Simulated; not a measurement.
# Screening in Al2O3 (Corundum)

Wanted: ε∞ of Al2O3 (Corundum) from perturbation theory and the RPA step of G0W0, with cost.

Method: linear response on PBE, plane waves, PAW.

**What was measured.**

- ε∞ 3.042: E parallel to c (extraordinary); generalized spectroscopic ellipsometry; 300 K; bulk crystal (polished m-plane sapphire substrate) (“Anisotropic dielectric functions, band-to-band transitions, and critical points in alpha-Ga2O3”, 2021, arxiv:2101.06595).

- ε∞ 3: high-frequency dielectric constant, planar response; infrared reflectance with oscillator fit; bulk crystal (bare r-plane substrate) (“A Controllable and Highly Propagative Hybrid Surface Plasmon-Phonon Polariton in a CdZnO-based Two-Interface System”, 2019, arxiv:1905.08660).

- ε∞ 3.068: E perpendicular to c (ordinary); generalized spectroscopic ellipsometry; 300 K; bulk crystal (polished m-plane sapphire substrate) (“Anisotropic dielectric functions, band-to-band transitions, and critical points in alpha-Ga2O3”, 2021, arxiv:2101.06595).

**1. Set-up**

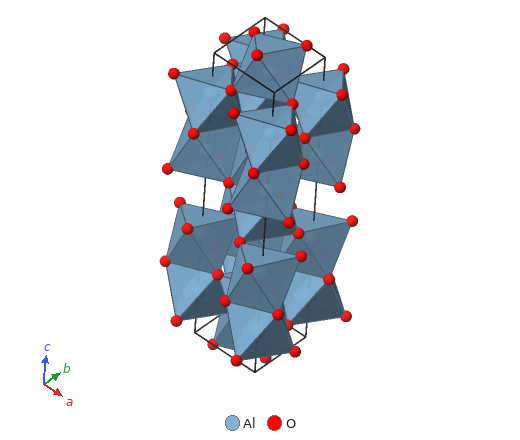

The starting structure, seen slightly off an axis (aluminium light blue, oxygen red). This picture shows the conventional cell, with its axes. Some periodic images of atoms are drawn too.

The cell and positions come from the Crystallography Open Database and are kept as given unless a step says otherwise. The default PAW set here is soft_2. Its files were made with PBE.

**2. Response to a homogeneous field**

ε∞ sets how strongly the crystal screens. Perturbation theory gives it with local fields and without a sum over empty bands.

This step: dielectric response by perturbation theory, PBE, plane waves, PAW.

The input, input.yaml:

```yaml
crystal:
  lattice:
    - [2.38025, 1.3742379782, 4.3318666667]
    - [-2.38025, 1.3742379782, 4.3318666667]
    - [0.0, -2.7484759565, 4.3318666667]
  atoms:
    - { symbol: Al, position: [0.35216, 0.35216, 0.35216] }
    - { symbol: Al, position: [0.14784, 0.14784, 0.14784] }
    - { symbol: Al, position: [0.64784, 0.64784, 0.64784] }
    - { symbol: Al, position: [0.85216, 0.85216, 0.85216] }
    - { symbol: O, position: [0.55668, 0.94332, 0.25] }
    - { symbol: O, position: [0.25, 0.55668, 0.94332] }
    - { symbol: O, position: [0.94332, 0.25, 0.55668] }
    - { symbol: O, position: [0.44332, 0.05668, 0.75] }
    - { symbol: O, position: [0.75, 0.44332, 0.05668] }
    - { symbol: O, position: [0.05668, 0.75, 0.44332] }
kpoints:
  mp_grid: { grid: [6, 6, 6] }
hamiltonian:
  xc: pbe
scf:
  occupations: { method: fixed }
dielectric: {}
```

Run with:

```bash
> dft run input.yaml --threads 3 --pin off --max-ram 64512MiB --backend cuda --events-out ev --progress --plain --runs-dir out --devices 1 --max-vram 24GiB  # rebuilt from the run's record
```

Numbers of over 12 decimals in the logs are rounded to 6 here.

The program printed:

```text
GPUs: using 1 of 1 available (devices: 1).
Engine: dft, x86_64-unknown-linux-gnu
Pseudopotentials: kind: paw
Pseudopotential: Al, paw, valence charge 3, recommended cutoff 420 eV (normal), Al.paw
Pseudopotential: O, paw, valence charge 6, recommended cutoff 420 eV (normal), O.paw
Functional definition: PBE
  parameter kappa = 0.804
  parameter beta = 0.066725
  exchange = pbe_x(kappa = kappa, mu = beta*pi^2/3)
  correlation = pbe_c(beta = beta)
device memory: the entry about to start is reckoned to put 3.3 GiB on a device that reports 74.5 GiB free (of which the cap on the GPU budget leaves the run 24.0 GiB)
GPU FFT provider: cuFFT
GPU libraries: cuBLAS 13.8.1, cuFFT 12.4.0, cuSOLVER 12.3.2
Crystal: 10 atoms, lattice volume = 85.018 Å³
Basis set: ecut = 420 eV, 1653 PW (Γ), exchange–correlation on 72×72×72 points (8 copies of the dense FFT grid, shifted against one another)
Bands: 34, of which v1, the nominal top of the filled ones, is band 24 counted from 1 (23 counted from 0)
Symmetry: 12 space group operations
k-points: 68 of 216 (irreducible under 2 space group operations, time reversal used)
Non-local potential: Al, projectors of the file, l = 0: 2, l = 1: 2, l = 2: 1
Non-local potential: O, projectors of the file, l = 0: 2, l = 1: 2, l = 2: 1
PAW form: soft (Blöchl's): semilocal exchange-correlation on the pseudo side does not see the compensation charge
PAW one-centre angular grid: Al, 110 points (default); XC on 64 Gauss nodes
PAW one-centre angular grid: O, 110 points (default); XC on 64 Gauss nodes
Initial density: superposition of atomic densities (neutral atoms: chi_scale 0, normalization atom), corrected by the library's trained network
Initial wavefunctions: pseudopotential atomic-orbital guess
GPU buffer pool allocated for 46656 grid points (all kernels)
GPU transforms: local potential and band sums: pruned to the plane-wave sphere, on 36×36×36
Functional: x = pbe(κ = 0.804, μ = 0.219515), c = pbe(β = 0.066725)
SCF iter   1: F=—  HF=-5569.548595 eV  |F-HF|=—  |Δ(HF+E_count)|=         —  Δρ=1.71e-3  dr2=1.20e-3  ethr=1.77e-3  ⟨swp⟩=4.4  Hψ=9299  notcnv=0  defer=491
preconditioner: auto → Resta (q_TF=auto, 2.480 Å⁻¹)  ε∞=3.5  [insulator: Δε(μ)=6.209 eV  Ē_g=17.616 eV  n_scr=20 (ndim 8)  ℏωp=27.9 eV  f_vac=0.000  ε∞_Penn≈3.5]
SCF iter   2: F=—  HF=-5569.550069 eV  |F-HF|=—  |Δ(HF+E_count)|=   1.47e-3  Δρ=8.67e-4  dr2=2.45e-4  ethr=2.51e-6  ⟨swp⟩=2.5  Hψ=4664  notcnv=0  defer=544
SCF iter   3: F=—  HF=-5569.550674 eV  |F-HF|=—  |Δ(HF+E_count)|=   6.06e-4  Δρ=2.63e-4  dr2=3.11e-5  ethr=5.10e-7  ⟨swp⟩=2.0  Hψ=3398  notcnv=0  defer=544
SCF iter   4: F=—  HF=-5569.550710 eV  |F-HF|=—  |Δ(HF+E_count)|=   3.59e-5  Δρ=4.73e-5  dr2=9.84e-7  ethr=6.47e-8  ⟨swp⟩=2.0  Hψ=3340  notcnv=0  defer=502
SCF iter   5: F=—  HF=-5569.550868 eV  |F-HF|=—  |Δ(HF+E_count)|=   1.58e-4  Δρ=8.19e-6  dr2=2.79e-8  ethr=2.05e-9  ⟨swp⟩=2.0  Hψ=3787  notcnv=0  defer=406
SCF iter   6: F=—  HF=-5569.550868 eV  |F-HF|=—  |Δ(HF+E_count)|=   8.97e-9  Δρ=2.07e-6  dr2=2.16e-9  ethr=5.82e-11  ⟨swp⟩=2.0  Hψ=3309  notcnv=0  defer=407
SCF iter   7: F=-5569.550868 eV  HF=-5569.550868 eV  |F-HF|=1.46e-11  |Δ(HF+E_count)|=   1.05e-9  Δρ=3.05e-7  dr2=5.33e-11  ethr=1.00e-12  ⟨swp⟩=11.3  Hψ=13610  notcnv=0
SCF 1 converged in 7 iterations: F = -5569.550868 eV  dr2 = 5.33e-11
  greatest PAW one-centre occupation: 0.859 electrons in one spin orbital (limit 2), on the O atom at site 7 (counted from 0), in its partial waves of l = 0
the response reads at least the filled bands of the reference SCF and the lowest empty band at each k-point, and that SCF's band table does not vouch for those bands. The notice of the band table in this run's record says why
device memory: the entry about to start is reckoned to put 0.5 GiB on a device that reports 74.0 GiB free (of which the cap on the GPU budget leaves the run 23.9 GiB)
NSCF: frozen V_eff on 1 k-points
device memory: the entry about to start is reckoned to put 0.5 GiB on a device that reports 74.0 GiB free (of which the cap on the GPU budget leaves the run 23.9 GiB)
NSCF: frozen V_eff on 1 k-points
device memory: the entry about to start is reckoned to put 0.5 GiB on a device that reports 73.9 GiB free (of which the cap on the GPU budget leaves the run 23.9 GiB)
NSCF: frozen V_eff on 1 k-points
device memory: the entry about to start is reckoned to put 0.5 GiB on a device that reports 73.9 GiB free (of which the cap on the GPU budget leaves the run 23.9 GiB)
NSCF: frozen V_eff on 1 k-points
device memory: the entry about to start is reckoned to put 0.5 GiB on a device that reports 73.9 GiB free (of which the cap on the GPU budget leaves the run 23.9 GiB)
NSCF: frozen V_eff on 1 k-points
device memory: the entry about to start is reckoned to put 0.1 GiB (of the 0.1 GiB reckoned in all, the device holds 0.1 GiB already) on a device that reports 73.9 GiB free (of which the cap on the GPU budget leaves the run 23.9 GiB)
device memory: the entry about to start is reckoned to put 1.6 GiB (of the 1.7 GiB reckoned in all, the device holds 0.1 GiB already) on a device that reports 73.9 GiB free (of which the cap on the GPU budget leaves the run 23.9 GiB)
DFPT response loops at Γ: preconditioner auto → none (the input reference at scf.mixing.eps_inf says where Resta's filter doesn't serve); β = 0.50; Broyden in place of MSR1
SCF converged after 7 iterations
Free energy (F): -5569.550868 eV
Harris-Foulkes:  -5569.550868 eV  (|F-HF|=1.46e-11)
Internal energy: -5569.550868 eV  (E = F + TS)
E sigma→0 (E₀):  -5569.550868 eV
Fermi energy:    7.750930 eV
--- Per-component energies (eV) ---
  E_band       = 66.966047
  E_kinetic    = 1184.756873
  E_local      = -1979.097230  (includes V_loc(G=0)·N_el)
  E_nonlocal   = 324.568146
  E_hartree    = 734.069362
  E_xc         = -613.961166
  E_vxc        = -697.573858  (∫ρ·V_xc dr)
  E_paw        = -2822.171459  (= ΣΔE_a)
  E_vpaw       = -233.841717  (= ΣTr[D̂ρ^β])
  E_aug_tail   = 0.015174  (compensation charges beyond the density's cutoff)
  E_ewald      = -2397.730569
  E_smearing   = -0.000000  (= −TS)
  E_closure    = -0.000000  (closes the sum)
  Σ components = -5569.550868   (vs F -5569.550868, Δ=0.00e0)
--- Band table (eV; the first three rows and the last of 68) ---
  k-point 0: bands = [... 20 lower, 7.2534, 7.7066, 7.7066, 7.7509, 13.9678, 16.9105, 18.5126, 19.2898, ... 6 higher]
  k-point 1: bands = [... 20 lower, 7.0658, 7.4032, 7.6666, 7.7001, 14.5977, 17.4177, 18.0775, 18.9780, ... 6 higher]
  k-point 2: bands = [... 20 lower, 6.9074, 7.1998, 7.5192, 7.5646, 15.9118, 17.5684, 17.9221, 18.2813, ... 6 higher]
  k-point 67: bands = [... 20 lower, 7.3683, 7.3683, 7.3683, 7.3683, 16.4293, 16.4293, 18.8590, 18.8590, ... 6 higher]
--- Dielectric response (ions clamped): 2 representative field directions + reference, on 68 of 216 k-points (Σ response iterations 15) ---
  k mesh reduced under 2 symmetry operations, with k and −k counted as one. Each operation leaves every solved perturbation unchanged. A smaller set is not considered because the run solves the response to a homogeneous field
  ε∞ (high-frequency dielectric tensor):
        3.248743     0.000000     0.000000
       -0.000000     3.248743     0.000000
       -0.000000     0.000000     3.216415
  Born effective charges Z* (e; rows j = field, columns β = displacement):
    site 0:
         2.98072   -0.03362   -0.00000
         0.03362    2.98072    0.00000
         0.00000    0.00000    2.94856
    site 1:
         2.98072    0.03362    0.00000
        -0.03362    2.98072    0.00000
        -0.00000    0.00000    2.94856
    site 2:
         2.98072   -0.03362   -0.00000
         0.03362    2.98072    0.00000
         0.00000    0.00000    2.94856
    site 3:
         2.98072    0.03362    0.00000
        -0.03362    2.98072    0.00000
        -0.00000    0.00000    2.94856
    site 4:
        -2.08654   -0.00000   -0.00000
         0.00000   -1.88775    0.26934
         0.00000    0.36360   -1.96571
    site 5:
        -1.93745    0.08608   -0.23326
         0.08608   -2.03684   -0.13467
        -0.31489   -0.18180   -1.96571
    site 6:
        -1.93745   -0.08608    0.23326
        -0.08608   -2.03684   -0.13467
         0.31489   -0.18180   -1.96571
    site 7:
        -2.08654   -0.00000   -0.00000
        -0.00000   -1.88775    0.26934
         0.00000    0.36360   -1.96571
    site 8:
        -1.93745    0.08608   -0.23326
         0.08608   -2.03684   -0.13467
        -0.31489   -0.18180   -1.96571
    site 9:
        -1.93745   -0.08608    0.23326
        -0.08608   -2.03684   -0.13467
         0.31489   -0.18180   -1.96571
  Z* charge neutrality: 8.110e-5 e pre-enforcement
  k-mesh period / interband length: 28.6 Å / 1.25 Å = 22.92 at k = (0.0000, 0.0000, 0.0000), direct gap 6.217 eV — 14 or more, which is no proof of convergence
```

Wall time 14 s (1 × NVIDIA H100 80GB HBM3 (shared by 3 runs) with 3 threads of AMD EPYC 7R13 (Zen 3), shared host); peak memory 1.5 GiB.

One over ε∞ averages 0.31, somewhat over the quarter of exact exchange in PBE0.

High-frequency dielectric tensor:

```
3.25 0.00 0.00
0.00 3.25 0.00
0.00 0.00 3.22
```

Born effective charge (e), principal values of the symmetric part by kind of site:

```csv
atom,atoms with these values,low,middle,high,mean
Al1,4,2.95,2.98,2.98,2.97
O5,6,-2.25,-2.09,-1.61,-1.98
```

In full for Al1:

```
 2.98 -0.03  0.00
 0.03  2.98  0.00
 0.00  0.00  2.95
```

**3. RPA screening from the G0W0 run**

G0W0 replaces the xc potential by the self-energy, built once from these orbitals. Only a window of levels is corrected, while the sums run over the empty bands that the input names.

This step: G0W0 on PBE, plane waves, PAW.

input.yaml: that of step 2 with these lines changed.

```diff
@@ -17,3 +17,3 @@
 kpoints:
-  mp_grid: { grid: [6, 6, 6] }
+  mp_grid: { grid: [4, 4, 4] }
 hamiltonian:
@@ -22,2 +22,7 @@
   occupations: { method: fixed }
-dielectric: {}
+gw:
+  n_empty_bands: 354
+  ecut_chi: 150.0
+  qp_bands: [v3, c3]
+  qp_kpoints: band_edges
+  screening: { model: contour_deformation }
```

The program printed:

```text
GPUs: using 1 of 1 available (devices: 1).
[...]
GPU FFT provider: cuFFT
GPU libraries: cuBLAS 13.8.1, cuFFT 12.4.0, cuSOLVER 12.3.2
Crystal: 10 atoms, lattice volume = 85.018 Å³
Basis set: ecut = 420 eV, 1653 PW (Γ)
Bands: 34, of which v1, the nominal top of the filled ones, is band 24 counted from 1 (23 counted from 0)
[... 1 set-up line as in the run before ...]
[...]
k-points: 13 of 64
[...]
1    23      7.5967   -26.8143     4.2568   -21.1261  0.8061     6.1512     6.1653  root
[...]
12    24      7.3684   -26.7487     4.2949   -20.9898  0.8056     5.8894     5.9044  root
    12    25     16.4293   -10.5419    -4.2579   -16.2397  0.8439    17.8801    17.8692  root
    12    26     16.4293   -10.5419    -4.2579   -16.2397  0.8439    17.8801    17.8692  root
    12    27     18.8590    -7.1141    -4.5791   -13.0268  0.8560    20.2026    20.1926  root
[key lines of the parts left out:]
SCF converged after 6 iterations
Free energy (F): -5569.550833 eV
Fermi energy:    7.750965 eV
```

Elapsed: 19 s, on 1 × NVIDIA H100 80GB HBM3 (shared by 3 runs) with 3 threads; peak memory 1.5 GiB; 29 s of CPU time.

This step gave:

- bands summed: 378
- RPA ε∞ on this mesh (eigenvalues): 3.063, 3.091, 3.091
- plane waves in the screening matrix: 339
- G0W0 gap on the mesh: 8.912 eV
- k of the valence top: 0, 0, 0
- k of the conduction bottom: 0, 0, 0
- starting gap on the mesh: 6.217 eV
- least direct G0W0 gap on the computed points: 8.912 eV

The gap on the mesh goes from 6.22 eV to 8.91 eV, a correction of +2.69 eV. Between the two edge states, bare exchange in place of the xc potential would open the gap by 10.78 eV, and correlation takes back 8.08 eV.

Mean over the mesh in bins of 0.25 1/Å. Static inverse dielectric function, diagonal against length of q+G:

```csv
length of q+G (Å⁻¹),"static inverse dielectric function, diagonal"
0.36,0.346
0.49,0.356
1.01,0.438
1.26,0.483
1.76,0.577
2.01,0.622
2.26,0.665
2.76,0.744
3.01,0.779
3.49,0.832
3.75,0.854
4.26,0.889
4.50,0.903
4.75,0.916
5.25,0.940
5.50,0.950
6.00,0.965
6.20,0.970
```

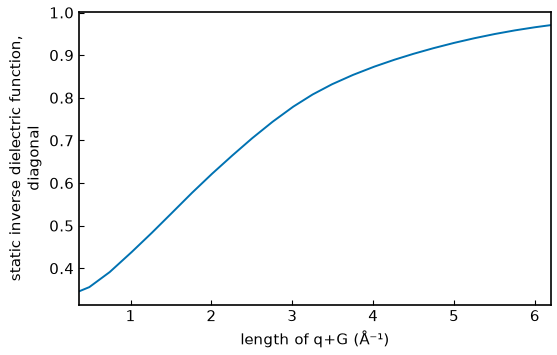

Static inverse dielectric function, diagonal against length of q+G.

**4. The values together**

Times are wall times on 1 × NVIDIA H100 80GB HBM3 (shared by 3 runs) with 3 threads of AMD EPYC 7R13 (Zen 3), shared host, good to a factor of about two.

```csv
method,mesh,"ε∞, low",middle,high,mean,time
perturbation theory (local fields and xc kernel),6×6×6,3.22,3.25,3.25,3.24,14 s
"RPA with local fields, on the GW mesh",4×4×4,3.06,3.09,3.09,3.08,19 s
```

**5. What came out**

```json
{"perturbation theory (local fields and xc kernel)": "3.22, 3.25, 3.25", "RPA with local fields, on the GW mesh": "3.06, 3.09, 3.09"}
```

What this shows: Mean Born effective charge: Al1 2.97, O5 -1.98 e. The RPA values on the 4×4×4 mesh average 0.95 times those of perturbation theory (means 3.08 and 3.24). Without the xc kernel RPA should lie a little lower, as the mean does. Against experiment, the principal values 3.22 and 3.25 of the first method stand beside the measured 3.042 (E parallel to c (extraordinary), 2021), 3 (high-frequency dielectric constant, planar response, 2019) and 3.068 (E perpendicular to c (ordinary), 2021); the mean is +7 % off. PBE usually puts the gap too low, which tends to raise ε∞. Ions are clamped, so the lattice part of the static constant is not in these numbers.

[Paths, hosts, dates, memory and timing lines, banners, echoed tables and standing remarks are left out of the program output.]

[Logs are printed without paths, hosts, clocks, repeated set-up lines and the standing remarks that a program may print on its own settings, such as how far it seeks lower states.]

[Runs of the session that timed out or met a known fault of the program may be left out.]

[Cells called generated may have been cut or substituted from an entry of the Crystallography Open Database or the Materials Project.]

[Hosts, paths, dates, database ids (printed as entryN), source tags and the programs' standing remarks are cut or masked in the printed files.]
